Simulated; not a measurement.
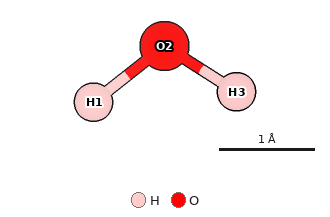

*The input geometry (ball-and-stick view, seen at a tilt; atoms are numbered from 1 in the order of the input).*

Bond lengths as drawn: H–O 0.96 to 0.97 Å.

# Geometry relaxation, with input and output: H2O

System: H2O.
Method: RKS PBE0-D4/def2-TZVP.

Figures and captions count atoms from 1; the log counts them from 0 in places.

### Input file
```yaml
crystal:
  periodic: [false, false, false]
  atoms:
    - {symbol: H, position_ang: [-1.057713, 0.349638, -2.716388]}
    - {symbol: O, position_ang: [-0.289979, -0.182820, -2.499083]}
    - {symbol: H, position_ang: [-0.587812, -0.783609, -1.803702]}
basis:
  gaussian: {orbitals: def2-TZVP}
hamiltonian: {xc: pbe0, dispersion: d4}
relax: {f_tol: 0.005, max_steps: 200}
```

Launch command:
```bash
dft run in.yaml --threads 8 --pin off --events-out ev --progress --plain --max-ram 19148MiB
```

### Log
```
Functional definition: PBE0
  name "PBE0"
  cite "Adamo & Barone, J. Chem. Phys. 110, 6158 (1999) doi:10.1063/1.478522"
  cite "Perdew, Burke & Ernzerhof, Phys. Rev. Lett. 77, 3865 (1996) doi:10.1103/PhysRevLett.77.3865"
  parent pbe
  parameter a = 0.25
  parameter kappa = 0.804
  parameter beta = 0.06672455060314922
  exchange = (1 - a)*pbe_x(kappa = kappa, mu = beta*pi^2/3) + a*exact_x
  correlation = pbe_c(beta = beta)
239 factors; their error is unknown
mean field evaluation 1: about -2074.4258 eV, gradient 5.0e1 eV
mean field evaluation 2: about -2069.5882 eV, gradient 7.3e1 eV
mean field evaluation 4: about -2078.3284 eV, gradient 1.7e-1 eV
mean field evaluation 8: about -2078.3319 eV, gradient 2.6e-1 eV
mean field -2078.33194731 eV, -76.3772903196 hartree, gradient 1.7e-5 eV, S^2 0.000000; 0 other end points of the search recorded, 0 dependent functions left out
the calculation of the forces begins
reference -2078.33196138 eV, -76.3772908368 hartree; 5, 5 occupied and 38, 38 virtual orbitals, 239 factors
relax step   1: F+E_penalty+E_count = -2078.33621174 eV  Δ(F+E_penalty+E_count) = +0.000e0 eV  max|allowed force component| = 2.449e-1 eV/Å  Δτ_max = 0.0000 Å  (22 SCF iters, accepted)
these checks for a lower state are left out or cut short: starts, cluster_reference, orbital_swaps, neighbouring_geometries, increment
239 factors; their error is unknown
mean field evaluation 16: about -2078.3292 eV, gradient 4.3e-1 eV
mean field -2078.33302338 eV, -76.3773298645 hartree, gradient 1.2e-5 eV, S^2 0.000000; 0 other end points of the search recorded, 0 dependent functions left out
the calculation of the forces begins
reference -2078.33303740 eV, -76.3773303797 hartree; 5, 5 occupied and 38, 38 virtual orbitals, 239 factors
relax step   2: F+E_penalty+E_count = -2078.33728120 eV  Δ(F+E_penalty+E_count) = -1.069e-3 eV  max|allowed force component| = 5.317e-2 eV/Å  Δτ_max = 0.0035 Å  (27 SCF iters, accepted)
these checks for a lower state are left out or cut short: starts, cluster_reference, orbital_swaps, neighbouring_geometries, increment
239 factors; their error is unknown
mean field -2078.33307659 eV, -76.3773318200 hartree, gradient 1.2e-5 eV, S^2 0.000000; 0 other end points of the search recorded, 0 dependent functions left out
the calculation of the forces begins
reference -2078.33309060 eV, -76.3773323347 hartree; 5, 5 occupied and 38, 38 virtual orbitals, 239 factors
relax step   3: F+E_penalty+E_count = -2078.33733250 eV  Δ(F+E_penalty+E_count) = -5.131e-5 eV  max|allowed force component| = 1.497e-3 eV/Å  Δτ_max = 0.0009 Å  (27 SCF iters, accepted)
239 factors; their error is unknown
mean field evaluation 32: about -2078.3295 eV, gradient 2.5e-1 eV
```

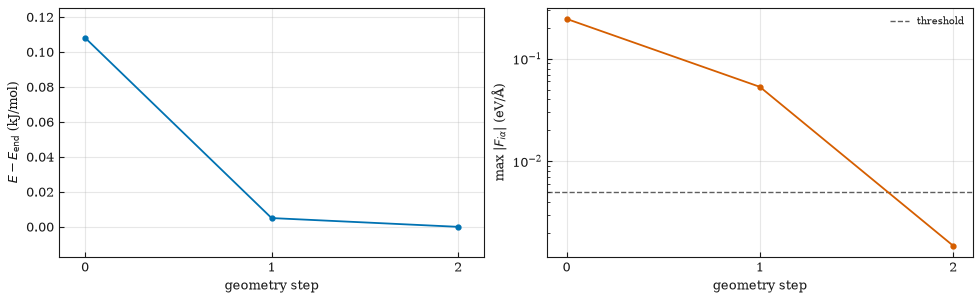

*Progress of the relaxation, step by step (the first geometry is step 0 here and step 1 in the log).*

H3 moves most after the best rigid fit: 0.004 Å. By element the largest moves are H 0.004 Å, O 0.002 Å. Distances before and after: O2–H3 0.966 → 0.960 Å. Over 2 geometry steps the energy falls by 0.11 kJ/mol. Largest force component: 0.24 eV/Å at the start, 0.0015 eV/Å at the end. (Atoms are counted from 1 in the order of the input.)

```
mean field -2078.33307659 eV, -76.3773318200 hartree, gradient 1.2e-5 eV, S^2 0.000000; 1 other end points of the search recorded, 0 dependent functions left out
the calculation of the forces begins
reference -2078.33309060 eV, -76.3773323347 hartree; 5, 5 occupied and 38, 38 virtual orbitals, 239 factors
Total energy: -2078.33734651 eV, -76.3774887365 hartree
Atom 0 at    -1.057660     0.348240    -2.715058 Å, force     0.000765     0.000366    -0.000649 eV/Å
Atom 1 at    -0.289882    -0.184627    -2.497376 Å, force    -0.001497     0.000481     0.000114 eV/Å
Atom 2 at    -0.587961    -0.780404    -1.806739 Å, force     0.000732    -0.000846     0.000534 eV/Å
Dipole moment:    -0.392989    -0.023198     0.174383 e Å
```

### Trajectory as extended XYZ (Å, eV, eV/Å), 3 frames, from step=1 to step=3
```
3
Properties=species:S:1:pos:R:3:forces:R:3 step=1 energy=-2078.33621
H    -1.0577    0.3496   -2.7164   -0.0248   0.0012   0.0084
O    -0.2900   -0.1828   -2.4991   -0.0631  -0.2196   0.2365
H    -0.5878   -0.7836   -1.8037    0.0879   0.2184  -0.2449
3
Properties=species:S:1:pos:R:3:forces:R:3 step=2 energy=-2078.33728
H    -1.0577    0.3485   -2.7153   -0.0044   0.0009   0.0009
O    -0.2899   -0.1842   -2.4978   -0.0162  -0.0477   0.0523
H    -0.5880   -0.7811   -1.8061    0.0206   0.0468  -0.0532
3
Properties=species:S:1:pos:R:3:forces:R:3 step=3 energy=-2078.33733
H    -1.0577    0.3482   -2.7151    0.0008   0.0004  -0.0006
O    -0.2899   -0.1846   -2.4974   -0.0015   0.0005   0.0001
H    -0.5880   -0.7804   -1.8067    0.0007  -0.0008   0.0005
```

### Key numbers

- outcome: converged
- total energy: −2078.3373 eV
- mean-field energy: −2078.3331 eV
- dispersion energy: −0.0043 eV
- SCF solution under orbital rotations: stable
- largest force (length of the vector) at the end: 0.002 eV/Å
- dipole moment: 2.07 D
- hardware: 8 threads of Arm Neoverse V1, 23 GiB of memory available, shared host
- peak memory: 0.54 GiB

Run time: the PBE0-D4/def2-TZVP relaxation behind this (3 atoms in its input) needed 0.4 s of wall time on 8 threads of Arm Neoverse V1. The machine was shared, and the program was a development build.
